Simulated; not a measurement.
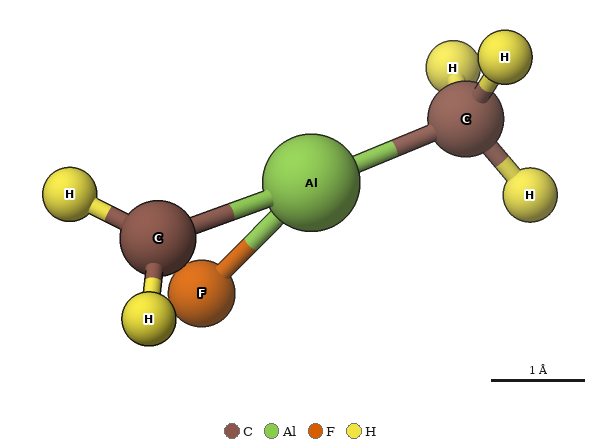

The input geometry (ball-and-stick view, seen at a tilt). Sticks mark near contacts. Bond lengths as drawn: Al–C 1.90 Å, Al–F 1.82 Å and C–H 1.09 Å.

## Single-point calculation of C₂H₅AlF (charge +1)

The run: single-point calculation of C₂H₅AlF, charge +1. Method and program: RHF-CCSD(T), frozen core/def2-TZVPP.

The geometry comes from this level: PBE0-D4/def2-TZVP.

Output
```
Functional definition: HF
  name "HF"
  cite "Fock, Z. Phys. 61, 126 (1930) doi:10.1007/BF01340294"
  parent pbe
  exchange = exact_x
  correlation = 0
1215 factors; integrals over basis functions are off by at most 1.0e-3 eV
mean field evaluation 1: about -11418.3957 eV, gradient 5.4e1 eV
mean field evaluation 2: about -11418.5369 eV, gradient 5.4e1 eV
mean field evaluation 4: about -11423.8084 eV, gradient 4.5e0 eV
mean field evaluation 8: about -11423.8884 eV, gradient 2.7e-1 eV
mean field evaluation 16: about -11423.8892 eV, gradient 1.3e-6 eV
mean field -11423.88916661 eV, -419.8201834829 hartree, gradient 1.3e-6 eV, S^2 0.000000; 0 other end points of the search recorded, 0 dependent functions left out
8 core orbitals not correlated: weight in the atoms' cores, before any rotation towards them, 1.000 or more for the frozen orbitals, at most 0.000 for the correlated occupied ones
reference -11423.88916661 eV, -419.8201834829 hartree; 11, 11 occupied and 186, 186 virtual orbitals, 1215 factors
second order -17.66740365 eV of doubles, -0.00000000 eV of singles
cycle   1  -17.99215722 eV  change   -3.2e-1 eV  update   9.7e-2
cycle   2  -18.41520099 eV  change   -4.2e-1 eV  update   3.1e-2
cycle   3  -18.53707145 eV  change   -1.2e-1 eV  update   1.7e-2
cycle   4  -18.52778291 eV  change    9.3e-3 eV  update   4.0e-3
cycle   5  -18.52683096 eV  change    9.5e-4 eV  update   1.7e-3
cycle   6  -18.52745722 eV  change   -6.3e-4 eV  update   5.8e-4
cycle   7  -18.52718717 eV  change    2.7e-4 eV  update   2.4e-4
cycle   8  -18.52715817 eV  change    2.9e-5 eV  update   9.2e-5
cycle   9  -18.52721136 eV  change   -5.3e-5 eV  update   3.7e-5
cycle  10  -18.52720175 eV  change    9.6e-6 eV  update   1.5e-5
```

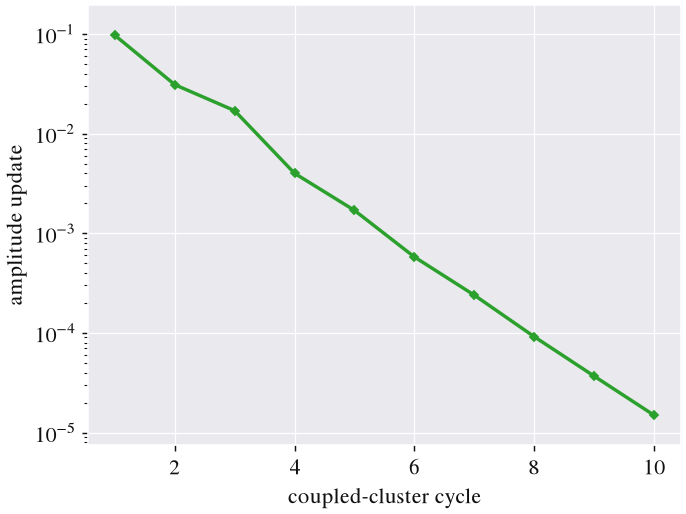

Convergence of the coupled-cluster equations: amplitude update against the coupled-cluster cycle. The residual falls at every step.

```
perturbative correction -0.66860055 eV, -0.0245706168 hartree
Total energy: -11443.08496891 eV, -420.5256162057 hartree
```

This output came from the following input.

The input
```yaml
crystal:
  periodic: [false, false, false]
  atoms:
    - {symbol: C, position_ang: [-0.347393, 1.668710, 0.121114]}
    - {symbol: Al, position_ang: [0.249652, -0.131996, 0.241364]}
    - {symbol: C, position_ang: [0.931572, -1.891662, 0.478454]}
    - {symbol: F, position_ang: [-0.121998, -1.650873, -0.697078]}
    - {symbol: H, position_ang: [-1.422588, 1.716065, 0.315983]}
    - {symbol: H, position_ang: [0.174198, 2.294720, 0.848644]}
    - {symbol: H, position_ang: [-0.159101, 2.055512, -0.884321]}
    - {symbol: H, position_ang: [0.462050, -2.637274, 1.115639]}
    - {symbol: H, position_ang: [1.820190, -2.264744, -0.025086]}
basis:
  gaussian: {orbitals: def2-TZVPP}
total_charge: 1
correlation: {method: ccsd_t}
```

Launched with:
```bash
dft run in.yaml --threads 2 --pin off --events-out ev --progress --plain --max-ram 4352MiB
```

Summary

| quantity | value |
| --- | --- |
| outcome | converged |
| total energy | −11443.0850 eV |
| mean-field energy | −11423.8892 eV |
| CCSD correlation | −18.5272 eV |
| (T) correction | −0.6686 eV |
| T1 diagnostic | 0.014 |
| SCF solution under orbital rotations | stable |
| hardware | 2 threads of Arm Neoverse V2, 23 GiB of memory available, shared host |
| wall time | 70 s (CPU time 2.3 min) |
| peak memory | 2.6 GiB |
